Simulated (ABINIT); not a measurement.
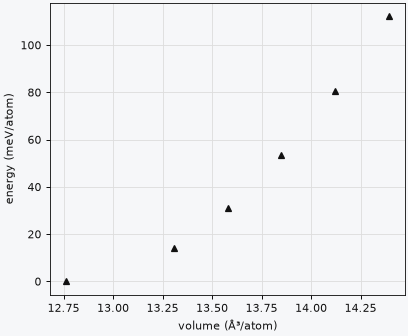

The plot gives the computed energy against volume for Mn₂Ge, space group F-43m (No. 216).

Cell as given: a = 3.862 Å, b = 3.862 Å, c = 3.862 Å, α = 60.00°, β = 60.00°, γ = 60.00°; 3 atoms.

Computed with ABINIT 10.8.3: plane-wave DFT, collinear spins; energies at scaled volumes of the given cell, shape and fractions fixed, counted from the fit's minimum, third-order Birch-Murnaghan fit. Level: LDA, collinear spin.

```
         setting                      value
          k mesh                      5×5×5
     occupations                Fermi–Dirac
  smearing width                    0.05 eV
      potentials           JTH PAW LDA v2.0
     wave cutoff                   707.5 eV
program settings  ecut fine grid 1306.15 eV
```

The point at volume 13.04 Å³/atom is left out of the plot. What does the calculation give there?

```json
{"volume (Å³/atom)": "13.04", "energy (meV/atom)": "4"}
```

Keep in mind: coarse k mesh; the fit and the printed pressures don't fully agree, or the minimum lies near the end of the range; pressures at fixed basis lie under the slope of the energies.

The LDA equation of state behind this (3 atoms in its input) needed 13 min (wall time) on one thread of Arm Neoverse N1. The command was `abinit run.abi > log 2>&1`. The host was shared with other jobs.
